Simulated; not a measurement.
# MgO (Periclase, Fm-3m): modes against biaxial strain in the (001) plane, part 3 of 3

Wanted: the shifts of the zone-centre modes of MgO (Periclase, Fm-3m) with strain.

DFT LDA, scalar-relativistic, plane waves, PAW; PAW set soft_1.

So far, highest optical mode at the zone centre (no LO-TO term) (cm⁻¹): step 4 (modes at rest) 407; step 6 (strain 4 %) 491.

The database entry behind the starting cell differs from later determinations by our own check (about 0.1 % long), so it need not match the best structure at ambient conditions.

## 8. Zone-centre modes of the member: biaxial strain of -4 % in the (001) plane

The zone-centre modes follow for biaxial strain of -4 % in the (001) plane, with the response to a field.

The input, input.yaml:

```yaml
crystal:
  lattice:
    - [0.0, 1.9971100823, 2.1349111888]
    - [1.9971100823, 0.0, 2.1349111888]
    - [1.9971100823, 1.9971100823, 0.0]
  atoms:
    - { symbol: O, position: [0.5, 0.5, 0.5] }
    - { symbol: Mg, position: [0.0, 0.0, 0.0] }
kpoints:
  mp_grid: { grid: [12, 12, 12] }
hamiltonian:
  xc: lda
  pseudopotentials: { kind: paw, paw: { folder: soft_1 }, xc_functional: pbe }
scf:
  occupations: { method: fixed }
output:
  eigenvalues: true
phonons:
  method: dfpt
  dielectric: true
  rigid_motions: translations
```

Command:

```sh
> dft run input.yaml --threads 4 --pin off --max-ram 10240MiB --backend cpu --events-out ev --progress --plain --runs-dir out
```

Numbers of over 12 decimals in the logs are rounded to 6 here.

What it wrote:

```text
[...]
Crystal: 2 atoms, lattice volume = 17.030 Å³
Basis set: ecut = 420 eV, 331 PW (Γ), exchange–correlation on 40×40×40 points (8 copies of the dense FFT grid, shifted against one another)
Bands: 12, of which v1, the nominal top of the filled ones, is band 8 counted from 1 (7 counted from 0)
Symmetry: 16 space group operations
k-points: 476 of 1728 (irreducible under 2 space group operations, time reversal used)
[...]
optical modes at Γ + LO–TO along q̂ = [1.0000, 0.0000, 0.0000]:
      ω (cm⁻¹)  modes    IR ((D/Å)²/amu)
[...]
optical modes at Γ + LO–TO along q̂ = [0.0000, 1.0000, 0.0000]:
      ω (cm⁻¹)  modes    IR ((D/Å)²/amu)
[...]
540.20      1             8.8384
        807.08      1             8.8384
  optical modes at Γ + LO–TO along q̂ = [0.0000, 0.0000, 1.0000]:
      ω (cm⁻¹)  modes    IR ((D/Å)²/amu)
        540.20      2            17.6768
        672.11      1             9.4147
[key lines of the parts left out:]
SCF converged after 9 iterations
Free energy (F): -2459.985559 eV
Fermi energy:    8.937337 eV
```

Wall time 12 s (4 threads of Arm Neoverse V2, shared host); peak memory 0.48 GiB; 44 s of CPU time.

Numbers from this step:

```yaml
sum_rule_residual_before_enforcement: 2.96e-5 eV/Å²
miss_of_the_charge_sum_rule: 1.54e-5 e
highest_optical_mode_at_the_zone_centre_no_lo_to_term: 540.2 cm⁻¹
lowest_optical_zone_centre_mode: 294.6 cm⁻¹
mean_high_frequency_dielectric_constant: 3.129
largest_born_charge_third_of_the_trace: -1.943 e
mean_static_dielectric_constant: 10.19
top_of_the_zone_centre_spectrum_with_the_field: 807.1 cm⁻¹
```

Without the LO-TO term. Patterns of degenerate modes are one choice out of their space. Modes at Γ, with each element's share of the kinetic energy:

| mode | frequency (cm⁻¹) | symmetry | O % | Mg % |
| --- | --- | --- | --- | --- |
| 1 | 0.0 | acoustic | 40 | 60 |
| 2 | 0.0 | acoustic | 40 | 60 |
| 3 | 0.0 | acoustic | 40 | 60 |
| 4 | 294.6 | A2u | 60 | 40 |
| 5 | 540.2 | Eu | 60 | 40 |
| 6 | 540.2 | Eu | 60 | 40 |

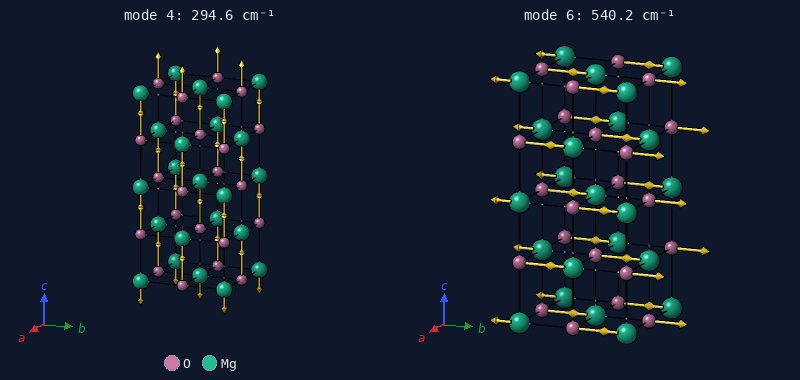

Displacement patterns of modes 4 and 6 at Γ; arrows are exaggerated. 1×1×2 conventional cells are drawn. Some periodic images of atoms are drawn too.

Transverse modes. Lines of the infrared spectrum (strongest = 100):

| position (cm⁻¹) | label | relative intensity |
| --- | --- | --- |
| 295 | A2u | 53 |
| 540 | Eu | 100 |

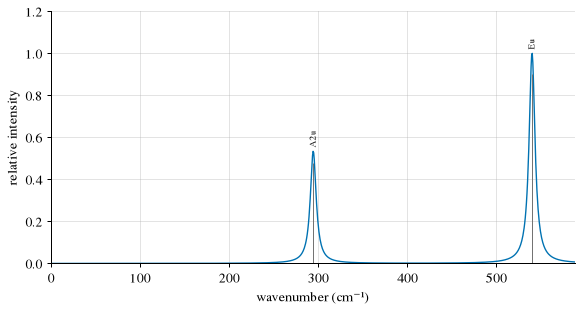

The infrared spectrum, broadened with Lorentzians of width 8 cm⁻¹; bars mark the lines.

Without the LO-TO term the lowest optical mode is real, 295 cm⁻¹, and the highest lies at 540.2 cm⁻¹.

For the highest optical mode at the zone centre (no LO-TO term), step 4 gave 407 cm⁻¹; this run, with strain -4 %, gives 540 cm⁻¹ (+33 %).

## 9. All members side by side

The members are set side by side, also those not shown above.

Stress is positive in compression; energies are extrapolated to zero smearing, and E0 is that at rest; the axis is the normal of the plane; the edges not held and the atoms are relaxed in each cell. State of the crystal along the series:

| strain (%) | in-plane stress (GPa) | free strain along [001] (%) | E - E0 (meV/atom) | gap on mesh (eV) | ε∞ along the axis | ε∞ across the axis, mean | ε0 along the axis | ε0 across the axis, mean | largest Born charge in size, a third of the trace (e) | top mode with the field, highest of q along x, y and z (cm⁻¹) |
| --- | --- | --- | --- | --- | --- | --- | --- | --- | --- | --- |
| -4 | 18.8 | 2.624 | 38.38 | 5.504 | 3.231 | 3.079 | 16.82 | 6.872 | 1.943 | 807.1 |
| -3 | 13.22 | 1.915 | 20.71 | 5.389 | 3.217 | 3.104 | 14.06 | 7.424 | 1.95 | 782.2 |
| -2 | 8.26 | 1.242 | 8.813 | 5.271 | 3.204 | 3.13 | 12.18 | 8.077 | 1.956 | 758.5 |
| -1 | 3.871 | 0.6032 | 2.081 | 5.15 | 3.193 | 3.156 | 10.83 | 8.857 | 1.962 | 735.9 |
| 0 | -0.009545 | 0 | 0 | 5.029 | 3.183 | 3.183 | 9.804 | 9.804 | 1.968 | 714.4 |
| 1 | -3.416 | -0.5784 | 1.936 | 4.873 | 3.174 | 3.211 | 8.998 | 10.97 | 1.974 | 724.1 |
| 2 | -6.407 | -1.127 | 7.529 | 4.715 | 3.167 | 3.239 | 8.352 | 12.46 | 1.98 | 733.5 |
| 3 | -9.021 | -1.647 | 16.32 | 4.558 | 3.16 | 3.267 | 7.823 | 14.38 | 1.985 | 742.5 |
| 4 | -11.29 | -2.142 | 27.94 | 4.401 | 3.154 | 3.297 | 7.382 | 16.99 | 1.99 | 751.3 |

Without the LO-TO term; optical modes are counted from below at rest and tracked from member to member by their patterns, and modes that stay within 0.3 cm⁻¹ of each other stand once; labels, where given, are those at rest; the edges not held and the atoms are relaxed in each cell. Optical modes along the series:

| strain (%) | optical mode 1 T1u, doublet (cm⁻¹) | optical mode 2 T1u, singlet (cm⁻¹) |
| --- | --- | --- |
| -4 | 540.2 | 294.6 |
| -3 | 505.8 | 326.9 |
| -2 | 472.1 | 356 |
| -1 | 439.3 | 382.6 |
| 0 | 407.1 | 407.1 |
| 1 | 375.3 | 430.1 |
| 2 | 343.9 | 451.6 |
| 3 | 312.5 | 471.9 |
| 4 | 281 | 491.1 |

Value and slope at zero strain of a cubic (a lower polynomial where under five rows exist) through the rows within 2 % of rest. Slopes at rest:

| mode | frequency (cm⁻¹) | shift per percent of strain (cm⁻¹) | shift per GPa of compressive stress (cm⁻¹) |
| --- | --- | --- | --- |
| optical mode 1 T1u, doublet | 407.1 | -31.97 | 8.79 |
| optical mode 2 T1u, singlet | 407.1 | 23.7 | -6.52 |

## 10. Outcome

| Item | Value |
| --- | --- |
| members | 9 |
| highest optical mode at the zone centre (no LO-TO term), at rest | 407.1 cm⁻¹ |
| biaxial modulus in the (001) plane | 364 GPa |
| optical mode 1 T1u, doublet, shift per percent | -31.97 cm⁻¹ |
| optical mode 2 T1u, singlet, shift per percent | 23.70 cm⁻¹ |

What this shows: The stress changes by 3.64 GPa for each percent, a biaxial modulus of 364 GPa in the (001) plane. For each percent the free edge responds with -0.59 %. The strain lowers the symmetry: the level at 407.1 cm⁻¹ splits, into 540.2 and 294.6 cm⁻¹ at -4 %. The fastest shift in the table of slopes is -32.0 cm⁻¹ for each percent (optical mode 1 T1u, doublet), or 8.8 cm⁻¹ for each GPa of compressive stress. For small strain, the measured shift of a line that Raman or infrared light can see, divided by its slope, estimates the stress, if the state of stress is of this kind. For infrared-active modes these slopes hold for the transverse lines; longitudinal ones carry the field and shift otherwise. These are harmonic frequencies at zero temperature: anharmonic shifts, linewidths and thermal expansion are left out. The PAW files were made for PBE; the program adapts parts of them to the functional of the run, but their partial waves stay those of PBE, an approximation that was not tested in this session. Only the zone centre was solved, so an instability at another wavevector cannot show here.

[Logs are printed without paths, hosts, clocks, repeated set-up lines and the standing remarks that a program may print on its own settings, such as how far it seeks lower states.]

[Hosts, paths, dates, database ids (printed as entryN), source tags and the programs' standing remarks are cut or masked in the printed files.]
